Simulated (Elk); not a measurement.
# Magnetic state of VS2 from several starts, part 2 of 2

Aim: find out whether VS2 carries moments, and which collinear order costs least.

Elk 11.2.3 (patched build); LDA (Perdew-Wang) with U = 3.20 eV on V d (around mean field); all-electron APW+lo, Dirac cores, scalar-relativistic bands.

So far. Step 2 (Order 1, typed as ferro +): After 90 cycles the seed has died away: no moment is left.

**3. Order 2, typed as antiferro q=(0,1/2,1/2) +-**

Reversing part of the moments tests the sign of the couplings between them.

This order needs a doubled cell of 6 atoms. Its mesh is not equivalent to the first one.

Contents of elk.in:

```
tasks
  0

xctype
  3

rgkmax
  7.0

nempty
  12

swidth
  0.02

reducebf
  0.6

epsengy
  1e-05

maxscl
  100

lmaxi
  3

stype
  0

spinpol
  .true.

sppath
  './'

avec
  6.17877179919 0.00000000000 0.00000000000
  -6.17877179938 10.70194668462 0.00000000000
  -3.08938589969 5.35097334231 11.21188072305

atoms
  2
  'V.in'
  2
  0.0000000000 0.0000000000 0.0000000000   0.000000 0.000000 -0.200000
  0.0000000000 0.5000000000 0.0000000000   0.000000 0.000000 0.200000
  'S.in'
  4
  0.6666666700 0.7863550000 0.7606233300   0.000000 0.000000 0.000000
  0.6666666700 0.2863550000 0.7606233300   0.000000 0.000000 0.000000
  0.3333333300 0.2136450000 0.2393766700   0.000000 0.000000 0.000000
  0.3333333300 0.7136450000 0.2393766700   0.000000 0.000000 0.000000

ngridk
  8 4 4

dft+u
  2 1
  1 2 0.117598 0.000000
```

Launch:

```sh
$ OMP_NUM_THREADS=4 elk
```

Numbers of over 12 decimals in the logs are rounded to 6 here.

What it wrote:

```text
Warning(gndstate): core states of species 2 leak from the muffin-tin :   0.1212470414E-03
Warning(gndstate): forces or DFT+U at lmaxo under 8 : 6
  [figures from our tests cut]: type lmaxo 8 and lmaxapw 10

--- INFO.OUT ---
┌─────────────────────────┐
│ Elk code version 11.2.3 │
└─────────────────────────┘

All units are atomic (Hartree, Bohr, etc.)

┌─────────────────────────────────────────────────┐
│ Ground-state run starting from atomic densities │
└─────────────────────────────────────────────────┘

Lattice vectors :
   6.178771799       0.000000000       0.000000000
  -6.178771799       10.70194668       0.000000000
  -3.089385900       5.350973342       11.21188072

Species : 1 (V)
 parameters loaded from : V.in
 name : vanadium
 nuclear charge    :   -23.00000000
 electronic charge :    23.00000000
 atomic mass :    92860.67382
 muffin-tin radius :    2.303047876
 number of radial points in muffin-tin :    497
 inner part over the whole radius :   0.9732701440E-02
 number on inner part of muffin-tin    :    349
 approximate nuclear radius :   0.6897515165E-04
 number of mesh points to nuclear radius :    164
 atomic positions (lattice), magnetic fields (Cartesian) :
  1 :   0.00000000  0.00000000  0.00000000    0.00000000  0.00000000 -0.20000000
  2 :   0.00000000  0.50000000  0.00000000    0.00000000  0.00000000  0.20000000

Species : 2 (S)
 parameters loaded from : S.in
 name : sulphur
 nuclear charge    :   -16.00000000
 electronic charge :    16.00000000
 atomic mass :    58450.91931
 muffin-tin radius :    2.111127220
 number of radial points in muffin-tin :    397
 inner part over the whole radius :   0.9823342184E-02
 number on inner part of muffin-tin    :    277
 approximate nuclear radius :   0.6195814986E-04
 number of mesh points to nuclear radius :    126
 atomic positions (lattice), magnetic fields (Cartesian) :
  1 :  -0.33333333 -0.21364500 -0.23937667    0.00000000  0.00000000  0.00000000
  2 :  -0.33333333  0.28635500 -0.23937667    0.00000000  0.00000000  0.00000000
  3 :   0.33333333  0.21364500  0.23937667    0.00000000  0.00000000  0.00000000
  4 :   0.33333333 -0.28635500  0.23937667    0.00000000  0.00000000  0.00000000

Total number of atoms per unit cell :    6
Total muffin-tin volume :    259.9849964
 ratio of muffin-tin to unit cell volume :   0.3506750585

Spin treatment :
 spin-polarised
 global magnetic field (Cartesian) :    0.000000000       0.000000000       0.000000000
 collinear magnetisation in z-direction

Number of Bravais lattice symmetries :    8
Number of crystal symmetries         :    8
Crystal has inversion symmetry
Real symmetric eigensolver will be used

k-point grid :      8     4     4
k-point offset :    0.000000000       0.000000000       0.000000000
k-point set is reduced with full crystal symmetry group
Total number of k-points :       56

Muffin-tin radius times maximum |G+k| :    7.000000000
 using average radius
Maximum |G+k| for APW functions       :    3.218241698
Maximum (1/2)|G+k|²                   :    5.178539812
Maximum |G| for potential and density :    12.00000000
Constant for pseudocharge density :    7
 order of it for each species :   14  14
 order of it for pair densities of each species (exact exchange by exxq0 0: 14) :   11   9
Radial integration step length :    1

G-vector grid sizes :     24    48    49
Number of G-vectors :    21669

Maximum angular momentum used for
 APW functions            :    8
 outer part of muffin-tin :    6
 inner part of muffin-tin :    3

Number of empty states         :     72
Total number of valence states :    196
Total number of core states    :     60

Third-order local-orbitals added for an l without core states : T
Total number of local-orbitals :     56

Exchange-correlation functional :      3     0     0
 Perdew-Wang/Ceperley-Alder, Phys. Rev. B 45, 13244 (1992)
 gradient requirement :    0
 local density approximation (LDA)

DFT+U calculation
 around mean field (AMF)
 see Phys. Rev. B 49, 14211 (1994)
 species : 1 (V), l = 2, U =   0.11759800, J =   0.00000000

Smearing type :    0
 Gaussian
Smearing width :   0.2000000000E-01
Effective electronic temperature (K) :    6315.500496

Mixing type :    3
 Broyden mixing, J. Phys. A: Math. Gen. 17, L317 (1984)

Kohn-Sham potential initialised from atomic data

┌──────────────────────────────┐
│ Self-consistent loop started │
└──────────────────────────────┘

┌─────────────────┐
│ Loop number : 1 │
└─────────────────┘

Energies :
 Fermi                       :     0.89425365903360E-01
 sum of occupied eigenvalues :     -2009.6017342643
 electron kinetic            :      3507.0765962398
 core electron kinetic       :      3288.3978816462
 Coulomb                     :     -6810.8088495804
 Coulomb potential           :     -5265.9670582207
 nuclear-nuclear             :     -507.49426067704
 electron-nuclear            :     -7354.2362052358
 Hartree                     :      1050.9216163324
 Madelung                    :     -4177.8253204701
 xc potential                :     -250.62986523573
 xc effective B-field        :    -0.41100901161561E-01
 external B-field            :      0.000000
 exchange                    :     -175.57304500920
 correlation                 :     -8.797491
 DFT+U                       :     0.35663400800226E-02
 electron entropic           :    -0.22401731360394E-01
 total energy                :     -3488.1216248996
 (external B-field energy excluded from total)

Density of states at Fermi energy :    112.0086568
 (states/Hartree/unit cell)

Estimated indirect band gap :   0.7093177539E-03
 from k-point 46 to k-point 1
Estimated direct band gap   :   0.1245631962E-02
 at k-point 13

Charges :
 core                        :    60.00000000
 valence                     :    50.00000000
 interstitial                :    10.09040991
 muffin-tins (core leakage)
  species : 1 (V)
   atom 1                    :    21.25283076     ( -0.3519545695E-05)
   atom 2                    :    21.25283076     ( -0.3519545695E-05)
  species : 2 (S)
   atom 1                    :    14.35098215     (  0.1234300685E-03)
   atom 2                    :    14.35098215     (  0.1234300685E-03)
   atom 3                    :    14.35098215     (  0.1234300685E-03)
   atom 4                    :    14.35098215     (  0.1234300685E-03)
 total in muffin-tins        :    99.90959009
 total calculated charge     :    109.9980381
 total charge                :    110.0000000
 error                       :   0.1961930045E-02

Moments :
 interstitial                :  -0.6988292905E-17
 muffin-tins
  species : 1 (V)
   atom 1                    :    1.050330974
   atom 2                    :   -1.050330974
  species : 2 (S)
   atom 1                    :   0.2488200739E-01
   atom 2                    :  -0.2488200739E-01
   atom 3                    :   0.2488200739E-01
   atom 4                    :  -0.2488200739E-01
 total in muffin-tins        :    0.000000000
 total moment                :  -0.6988292905E-17

[... earlier loops left out ...]

┌──────────────────┐
│ Loop number : 67 │
└──────────────────┘

Energies :
 Fermi                       :     0.198054
 sum of occupied eigenvalues :     -1999.1570667757
 electron kinetic            :      3510.9578736407
 core electron kinetic       :      3288.8034177649
 Coulomb                     :     -6813.4475948703
 Coulomb potential           :     -5266.0551164673
 nuclear-nuclear             :     -507.49426067704
 electron-nuclear            :     -7359.4627472132
 Hartree                     :      1053.5094130200
 Madelung                    :     -4180.4200366366
 xc potential                :     -244.05031265983
 xc effective B-field        :    -0.95111622894821E-02
 external B-field            :      0.000000
 exchange                    :     -175.74790720844
 correlation                 :     -8.805044
 DFT+U                       :     0.10217996101133E-01
 electron entropic           :    -0.19987800151402E-01
 total energy                :     -3487.0524424169
 (external B-field energy excluded from total)

Density of states at Fermi energy :    99.93900076
 (states/Hartree/unit cell)

Estimated indirect band gap :   0.4345238864E-03
 from k-point 2 to k-point 31
Estimated direct band gap   :   0.5649974694E-02
 at k-point 32

Charges :
 core                        :    60.00000000
 valence                     :    50.00000000
 interstitial                :    10.16297322
 muffin-tins (core leakage)
  species : 1 (V)
   atom 1                    :    21.43444919     ( -0.3519561302E-05)
   atom 2                    :    21.43444919     ( -0.3519561302E-05)
  species : 2 (S)
   atom 1                    :    14.24203210     (  0.1212470414E-03)
   atom 2                    :    14.24203210     (  0.1212470414E-03)
   atom 3                    :    14.24203210     (  0.1212470414E-03)
   atom 4                    :    14.24203210     (  0.1212470414E-03)
 total in muffin-tins        :    99.83702678
 total calculated charge     :    109.9982225
 total charge                :    110.0000000
 error                       :   0.1777504615E-02

Moments :
 interstitial                :   0.7950088694E-17
 muffin-tins
  species : 1 (V)
   atom 1                    :   0.3762751959
   atom 2                    :  -0.3762751959
  species : 2 (S)
   atom 1                    :  -0.7490487927E-02
   atom 2                    :   0.7490487927E-02
   atom 3                    :  -0.7490487927E-02
   atom 4                    :   0.7490487927E-02
 total in muffin-tins        :    0.000000000
 total moment                :   0.7950088694E-17

┌──────────────────────────────┐
│ Self-consistent loop stopped │
└──────────────────────────────┘

Warning : core states of species 2 leak from the muffin-tin :   0.1212470414E-03

Warning : forces or DFT+U at lmaxo under 8 : 6

Wrote STATE.OUT
```

The job ended after 14 min (4 threads of Arm Neoverse V2, shared host; peak memory 0.32 GiB).

Spin moment in the muffin-tin sphere by atom:

```csv
atom,spin moment in the muffin-tin sphere (μB)
V1,0.376
V2,-0.376
S3,-0.007
S4,0.007
S5,-0.007
S6,0.007
```

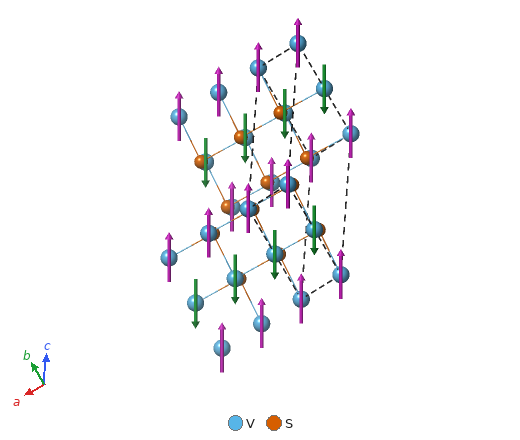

Spin moment in the muffin-tin sphere as arrows, the longest 0.376 μB. Up and down stand for the sign. Arrows give size and sign along the axis of quantisation, drawn up and down the page. The two directions have two colours. Bonds to atoms that aren't drawn are left out. 3×1×1 cells are drawn. Some periodic images of atoms are drawn too.

This step gave:

| Item | Value |
| --- | --- |
| density of states at the Fermi level | 3.673 states/eV/cell |
| moment between the spheres | 0 μB |
| magnetization | 0 μB |
| final state | antiferromagnetic |

It lies 4.01 meV a seeded atom under the first start, and its largest moment is 0.376 μB against 0.00447 μB.

**4. Run 3 (antiferro q=(0,0,1/2) +-)**

An opposed order shows whether the pairs that it reverses prefer unlike signs.

This order needs a doubled cell of 6 atoms. Its mesh is chosen so that both cells sample the same points.

Contents of elk.in:

```
tasks
  0

xctype
  3

rgkmax
  7.0

nempty
  12

swidth
  0.02

reducebf
  0.6

epsengy
  1e-05

maxscl
  100

lmaxi
  3

stype
  0

spinpol
  .true.

sppath
  './'

avec
  6.17877179919 0.00000000000 0.00000000000
  -3.08938589969 5.35097334231 0.00000000000
  0.00000000000 0.00000000000 22.42376144610

atoms
  2
  'V.in'
  2
  0.0000000000 0.0000000000 0.0000000000   0.000000 0.000000 -0.200000
  0.0000000000 0.0000000000 0.5000000000   0.000000 0.000000 0.200000
  'S.in'
  4
  0.6666666700 0.3333333300 0.3803116650   0.000000 0.000000 0.000000
  0.6666666700 0.3333333300 0.8803116650   0.000000 0.000000 0.000000
  0.3333333300 0.6666666700 0.1196883350   0.000000 0.000000 0.000000
  0.3333333300 0.6666666700 0.6196883350   0.000000 0.000000 0.000000

ngridk
  8 8 2

dft+u
  2 1
  1 2 0.117598 0.000000
```

Launch:

```sh
$ OMP_NUM_THREADS=4 elk
```

What it wrote:

```text
Info(gndstate): no moment of its own; a second start begins; STATE.OUT holds the state before
Warning(gndstate): too few loops for a start from a stronger field : 100
 a state with a moment may lie lower: a larger maxscl lets the run look
Warning(gndstate): core states of species 2 leak from the muffin-tin :   0.1211958195E-03
Warning(gndstate): forces or DFT+U at lmaxo under 8 : 6
  [figures from our tests cut]: type lmaxo 8 and lmaxapw 10

--- INFO.OUT ---
┌─────────────────────────┐
│ Elk code version 11.2.3 │
[...]
atom 1                    :   0.3069413934E-02
   atom 2                    :  -0.3069413934E-02
  species : 2 (S)
   atom 1                    :   0.1304881024E-03
   atom 2                    :  -0.1304881024E-03
   atom 3                    :  -0.1304881024E-03
   atom 4                    :   0.1304881024E-03
 total in muffin-tins        :    0.000000000
 total moment                :   0.2308580439E-18

┌──────────────────────────────┐
│ Self-consistent loop stopped │
└──────────────────────────────┘

Warning : core states of species 2 leak from the muffin-tin :   0.1211958195E-03

Warning : forces or DFT+U at lmaxo under 8 : 6

Wrote STATE.OUT

[key lines of the parts left out:]
total energy                :     -3487.0521521644
```

Run time: 6.7 min. Hardware: 4 threads; peak memory 0.27 GiB.

The moments died away, and this build then starts once more from a stronger push, within the same count of loops. It warns that loops lacked for a still stronger start, so a state with moments is not ruled out.

Spin moment in the muffin-tin sphere by atom:

```csv
atom,spin moment in the muffin-tin sphere (μB)
V1,0.0031
V2,-0.0031
S3,0.0001
S4,-0.0001
S5,-0.0001
S6,0.0001
```

Read from the output:

| Quantity | Value |
| --- | --- |
| final state | non-magnetic |

No moment is left under the U: the shell may be closed, low-spin or itinerant here, or a magnetic state was missed.

It ends in the same state without moments as the first start; the 0.057 meV between them is numerical noise.

**5. Start 4: no spin polarisation**

A run without seeds gives the energy of the state without moments.

Contents of elk.in:

```
tasks
  0

xctype
  3

rgkmax
  7.0

nempty
  12

swidth
  0.02

epsengy
  1e-05

maxscl
  100

lmaxi
  3

stype
  0

sppath
  './'

avec
  6.17877179919 0.00000000000 0.00000000000
  -3.08938589969 5.35097334231 0.00000000000
  0.00000000000 0.00000000000 11.21188072305

atoms
  2
  'V.in'
  1
  0.0000000000 0.0000000000 0.0000000000   0.000000 0.000000 0.000000
  'S.in'
  2
  0.6666666700 0.3333333300 0.7606233300   0.000000 0.000000 0.000000
  0.3333333300 0.6666666700 0.2393766700   0.000000 0.000000 0.000000

ngridk
  8 8 4

dft+u
  2 1
  1 2 0.117598 0.000000
```

Launch:

```sh
$ OMP_NUM_THREADS=4 elk
```

What it wrote:

```text
Warning(gndstate): core states of species 2 leak from the muffin-tin :   0.1211958192E-03
Warning(gndstate): forces or DFT+U at lmaxo under 8 : 6
  [figures from our tests cut]: type lmaxo 8 and lmaxapw 10

--- INFO.OUT ---
┌─────────────────────────┐
│ Elk code version 11.2.3 │
└─────────────────────────┘

All units are atomic (Hartree, Bohr, etc.)

┌─────────────────────────────────────────────────┐
│ Ground-state run starting from atomic densities │
└─────────────────────────────────────────────────┘

Lattice vectors :
[...]
species : 2 (S)
   atom 1                    :    14.24028754     (  0.1211958192E-03)
   atom 2                    :    14.24028754     (  0.1211958192E-03)
 total in muffin-tins        :    49.91279368
 total calculated charge     :    54.99907256
 total charge                :    55.00000000
 error                       :   0.9274421022E-03

┌──────────────────────────────┐
│ Self-consistent loop stopped │
└──────────────────────────────┘

Warning : core states of species 2 leak from the muffin-tin :   0.1211958192E-03

Warning : forces or DFT+U at lmaxo under 8 : 6

Wrote STATE.OUT

[key lines of the parts left out:]
total energy                :     -1743.5260716455
```

Elapsed: 11 s, on 4 threads; peak memory 0.14 GiB.

Read from the output:

* density of states at the Fermi level: 1.961 states/eV/cell
* final state: non-magnetic (no spin polarisation)

It ends in the same state without moments as the first start; the 0.064 meV between them is numerical noise.

**6. The states side by side**

These are free energies at a smearing of 0.544 eV, so its entropy term is in the differences. They are divided by the number of seeded atoms, so that cells of unlike size compare. Wavevectors q in the names are fractions of the reciprocal vectors of the first run's cell.

Orders:

```csv
start,final state,typed order kept,energy over the lowest (meV a seeded atom),largest sphere moment (μB),net moment (μB a primitive cell),DOS at the Fermi level (states/eV a primitive cell),mesh matched,CPU time (s)
ferro +,non-magnetic,no,4.006,0.004471,0.004588,1.961,yes,560.8
"antiferro q=(0,1/2,1/2) +-",antiferromagnetic,yes,0,0.3763,0,1.836,no,3264
"antiferro q=(0,0,1/2) +-",non-magnetic,no,3.949,0.003069,0,1.961,yes,1566
no spin polarisation,non-magnetic,-,4.07,0,0,1.961,yes,38.74
```

**7. Summary of results**

```
lowest state found  : non-magnetic (typed antiferro q=(0,0,1/2) +-)
largest site moment : 0.00307 μB
```

What this shows: The lowest state carries no moment above 0.15 μB; a run on another mesh kept moments, so the question is open. 1 run used a mesh that is not equivalent to the first; such rows stand in the table but are not ranked, since the mesh alone shifts their energies. 2 starts left the typed pattern (a sign turned or a seeded moment died), so such an energy belongs to the state reached, not the one typed. The k meshes of the cells are not all equivalent, which blurs small differences. Only 4 starts are shown; other collinear patterns, canted and longer-period orders are not. The smearing is not Fermi–Dirac, so its width is no temperature.

[Logs and program files are shortened in this print: banners, set-up blocks, solver, clock and traceback lines can be left out without a mark of their own.]

[Logs are printed without paths, hosts, clocks, repeated set-up lines and the standing remarks that a program may print on its own settings, such as how far it seeks lower states.]

[Hosts, paths, dates, database ids (printed as entryN), source tags and the programs' standing remarks are cut or masked in the printed files.]

[Where a cell is said to come from a database of computed structures, the database is the Materials Project.]
